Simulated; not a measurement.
# Charge state 0 of V_S in MgS (Fm-3m), part 2 of 2

Wanted: the geometry of V_S at charge 0 in MgS (Fm-3m), and the states that it brings. We take a cell of 54 host atoms with 1 S taken out.

Plane-wave PAW DFT, PBEsol; relaxation and single points of a defect supercell.

So far: The starting structure; Geometry, PBEsol.

## Step 3: Single point on the relaxed structure

Level of this step: plane-wave PAW DFT, PBEsol; single point of a neutral defect supercell on the structure relaxed with PBEsol.

The relaxed structure is kept and the sampling changed to a 2×2×2 shifted mesh. This run also reports how far each state near the gap is spread.

The sampling is now a 2×2×2 shifted mesh.

q0.point/input.yaml

```yaml
crystal:
  checkpoint: "../q0.relax.run"
  host: checkpoint
basis:
  ecutwfc: 420
  xc_grid: 2
hamiltonian:
  xc: pbesol
kpoints:
  mp_grid: { grid: [2, 2, 2], shift: [0.5, 0.5, 0.5] }
scf:
  occupations: { method: fermi_dirac, width: 0.01 }
  max_iter: 100
output:
  forces: true
  eigenvalues: true
  charged_corrections:
    epsilon: 5.53
    static_epsilon: 14.81
    defect_position: [0.5, 0.5, 0.5]
  eigenstates: { localisation: true }
  populations: true
  band_densities: [{ bands: [v1, v1] }, { bands: [c1, c1] }]
  write_density: true
  write_potential: true
  volumetric_format: npy
checkpoint:
  read: "../q0.relax.run"
  write: "../q0.point.run"
  compress: false
  write_wavefunctions: false
  write_every: 100000
```

Command:

```
$ dft run input.yaml --threads 4 --pin off --max-ram 7536MiB --backend cpu --events-out ev --progress --plain --runs-dir out
```

Numbers of over 12 decimals in the logs are rounded to 6 here.

The program printed:

```text
[...]
crystal.checkpoint: the structure is that of <dir>, a `relax` run, at its step 4: its result, under pbesol at a charge of 0 e; 53 atoms read, 0 with a starting moment; crystal.structure_sha256 for this input is
[...]
Crystal: 53 atoms, lattice volume = 939.229 Å³
Basis set: ecut = 420 eV, 18197 PW (Γ), exchange–correlation on 150×150×150 points (8 copies of the dense FFT grid, shifted against one another)
Bands: 266, of which v1, the nominal top of the filled ones, is band 213 counted from 1 (212 counted from 0)
Symmetry: 1 space group operations
[...]
k-points: 4 of 8 (time reversal used)
[...]
SCF iter   6: F=-74708.673244 eV  HF=-74708.673244 eV  |F-HF|=6.42e-9  |Δ(HF+E_count)|=   3.57e-7  Δρ=2.44e-6  dr2=5.03e-8  ethr=2.35e-11  ⟨swp⟩=19.0  Hψ=9212  notcnv=0
SCF 1 converged in 6 iterations: F = -74708.673244 eV  dr2 = 5.03e-8
[...]
SCF converged after 6 iterations
Free energy (F): -74708.673244 eV
[...]
Internal energy: -74708.673244 eV  (E = F + TS)
E sigma→0 (E₀):  -74708.673244 eV
Fermi energy:    8.595237 eV
[...]
--- Forces (eV/Å), atoms counted from 1 ---
  atom   1  Mg    -0.00162317     0.00099998    -0.00248785
  atom   2  S      0.00654948     0.00995009     0.00908912
  [... 25 atoms left out ...]
  atom  28  Mg    -0.00314615     0.00276326     0.02847697
  [... 2 atoms left out ...]
  atom  31  S     -0.00466805    -0.01097091     0.00381681
  atom  32  Mg    -0.00127462     0.04486475     0.00297195
  atom  33  S     -0.01418091    -0.01078458    -0.01620198
  atom  34  Mg    -0.04437836     0.00680226     0.01140793
  [... 8 atoms left out ...]
  atom  43  S     -0.00193813    -0.00222978     0.01255705
  atom  44  Mg     0.03336810    -0.00199167    -0.00422218
  atom  45  S      0.00355972    -0.01326741    -0.00748850
  atom  46  Mg    -0.00069417    -0.03583150    -0.00462430
  [... 3 atoms left out ...]
  atom  50  Mg     0.00987518    -0.00689257    -0.04094581
  [... 3 atoms left out ...]
  max |Σ_I F_I| component: 2.14e-6 eV/Å
--- Band table (eV) ---
[...]
[... further k-points left out ...]
--- Löwdin populations: 53 sites ---
  site symbol       q [e]
     0     Mg      8.5656
     1      S      7.2834
  [... 25 atoms left out ...]
    27     Mg      8.6884
  [... 2 atoms left out ...]
    30      S      7.2816
    31     Mg      8.6836
    32      S      7.2810
    33     Mg      8.6832
  [... 8 atoms left out ...]
    42      S      7.2818
    43     Mg      8.6864
    44      S      7.2812
    45     Mg      8.6854
  [... 3 atoms left out ...]
    49     Mg      8.6840
  [... 3 atoms left out ...]
  spilling = 0.010893 (of n_electrons = 426.000000)
--- Band densities, each state counted as filled ---
  window                                       electrons  max residual (eV)  cut levels
  bands: [v1, v1]                               2.000000             2.9e-9           0
  bands: [c1, c1]                               2.000000             9.5e-5           0
```

Elapsed: 65 s, on 4 threads of Arm Neoverse V2, shared host; peak memory 4.3 GiB.

Under PBEsol at a 2×2×2 shifted mesh the largest force component on this structure is 0.04 eV/Å.

States next to the filling edge at the first k-point, on the run's own zero (eigenstates.tsv). The participation number counts the atoms that a state is spread over, of 53; bands count from 0.

| spin | band | energy (eV) | occupation | participation | largest share on | share |
| --- | --- | --- | --- | --- | --- | --- |
| both | 207 | 5.795 | 2.00 | 29.6 | S39 | 0.05 |
| both | 208 | 5.912 | 2.00 | 28.5 | S41 | 0.06 |
| both | 209 | 5.912 | 2.00 | 28.5 | S6 | 0.06 |
| both | 210 | 6.178 | 2.00 | 28.4 | S41 | 0.05 |
| both | 211 | 6.178 | 2.00 | 28.4 | S6 | 0.05 |
| both | 212 | 7.500 | 2.00 | 13.7 | Mg28 | 0.11 |
| both | 213 | 9.779 | 0.00 | 33.5 | Mg1 | 0.06 |
| both | 214 | 9.896 | 0.00 | 37.9 | Mg42 | 0.05 |
| both | 215 | 9.896 | 0.00 | 38.0 | Mg11 | 0.05 |
| both | 216 | 10.039 | 0.00 | 34.7 | Mg27 | 0.06 |
| both | 217 | 10.202 | 0.00 | 37.8 | Mg38 | 0.06 |

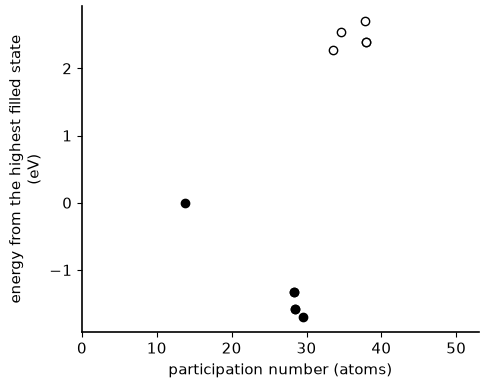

States next to the filling edge at the first k-point: energy against spread. Filled marks are occupied, open marks empty.

Under PBEsol at the first k-point of a 2×2×2 shifted mesh, the highest filled state is spread over 14 of 53 atoms, and the lowest empty one, 2.28 eV above it, is spread over 33 of 53 atoms.

Löwdin populations of the atoms near the centre, and their excess over far atoms of the same element, which can also hold differences between inequivalent host sites (the log counts sites from 0):

| atom | distance from the centre (Å) | electrons | excess |
| --- | --- | --- | --- |
| Mg28 | 2.52 | 8.688 | 0.127 |
| Mg46 | 2.52 | 8.685 | 0.124 |
| Mg50 | 2.52 | 8.684 | 0.122 |
| Mg44 | 2.52 | 8.686 | 0.125 |
| Mg34 | 2.53 | 8.683 | 0.121 |
| Mg32 | 2.53 | 8.684 | 0.122 |
| S31 | 3.65 | 7.282 | -0.005 |
| S33 | 3.65 | 7.281 | -0.006 |

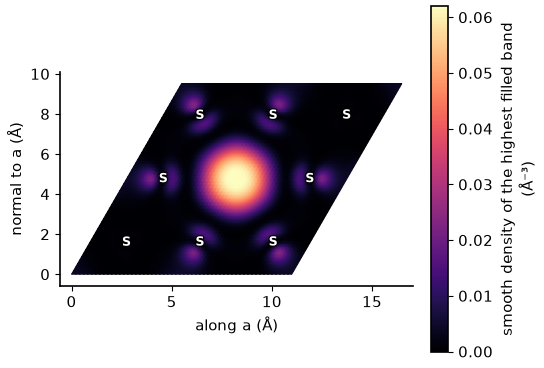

Smooth density of the highest filled band in the ac plane at fractional y = 0.500, through the centre, with atoms of S within 0.45 Å of it.

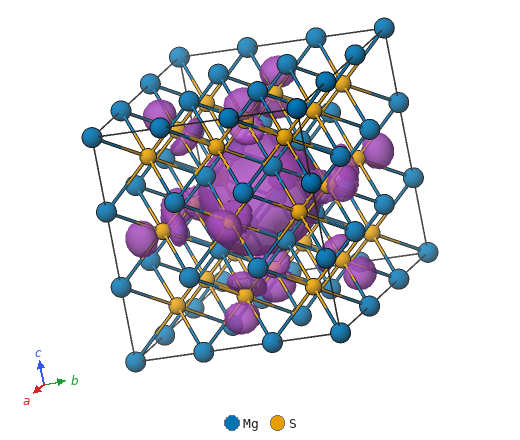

Surface of smooth density of the highest filled band = 0.007 Å⁻³, which holds about 70 % of the integral of its size. Bonds to atoms that aren't drawn are left out.

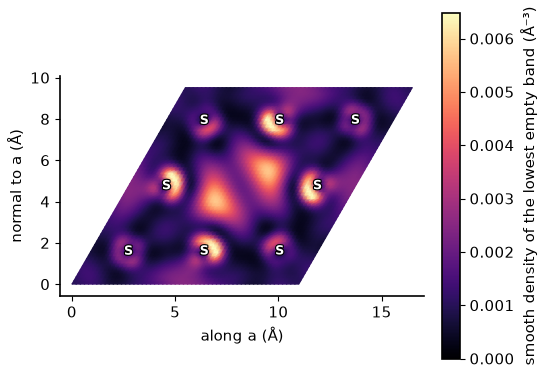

Smooth density of the lowest empty band in the ac plane at fractional y = 0.500, through the centre, with atoms of S within 0.45 Å of it.

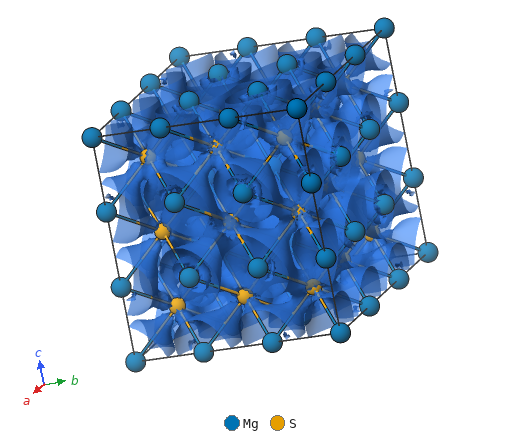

Surface of smooth density of the lowest empty band = 0.0022 Å⁻³, which holds about 70 % of the integral of its size. Bonds to atoms that aren't drawn are left out.

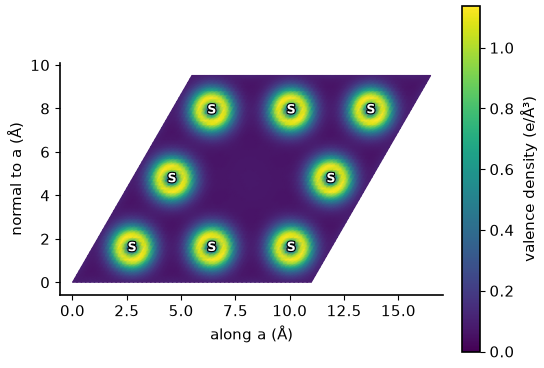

Valence density in the ac plane at fractional y = 0.500, through the centre, with atoms of S within 0.45 Å of it. It is the smooth field of the valence electrons, not physical close to the nuclei.

From the caveats of place-levels on the PBEsol run of this state at a 2×2×2 shifted mesh, each cut to its opening words:

- charge 0: its alignment with the host at atomic sites is doubtful: the cell is too small to show whether the defect's potential has decayed: take a larger one

## Step 4: Summary of results

* charge: 0
* total moment: none, the run has no spin polarisation
* energy gained in the first finished relaxation of this state as set up: 0.39 eV, from the randomly displaced start
* largest displacement from the ideal sites: 0.08 Å
* atoms nearest to the centre: Mg 2.52, Mg 2.52, Mg 2.52, Mg 2.52, Mg 2.53, Mg 2.53 Å
* highest filled state at the first k-point: spread over 14 of 53 atoms
* lowest empty state at the first k-point: 2.28 eV above it, spread over 33 of 53 atoms

What this shows: At charge 0 the cell relaxes by 0.39 eV from its start (a figure that depends in part on that start) in its first finished relaxation; after the last one (PBEsol) atoms stand up to 0.08 Å from the ideal sites; at the first k-point the highest filled state is spread over 14 of 53 atoms and the lowest empty one lies 2.28 eV above it. place-levels (PBEsol) holds charge 0 at 0 μB, and puts (+1/0) at 1.73 eV and (0/−1) at 2.82 eV (with band filling) above the valence top, with a gap of 2.73 eV. The energy fell by 0.386 eV from the randomly displaced start; against the sites as typed, Mg28 ends farthest off, by 0.08 Å, once the mean shift is taken out. What this leaves open: PBEsol makes the gap too small and tends to spread out bound carriers.

[Logs are printed without paths, hosts, clocks, repeated set-up lines and the standing remarks that a program may print on its own settings, such as how far it seeks lower states.]

[Hosts, paths, dates, database ids (printed as entryN), source tags and the programs' standing remarks are cut or masked in the printed files.]

[A defect's name tells the site on which it was built; relaxed atoms can leave that site.]

[For some hosts the program warned that the k-mesh of the response run may be too coarse for force constants and the static dielectric constant; such warnings are not shown here.]
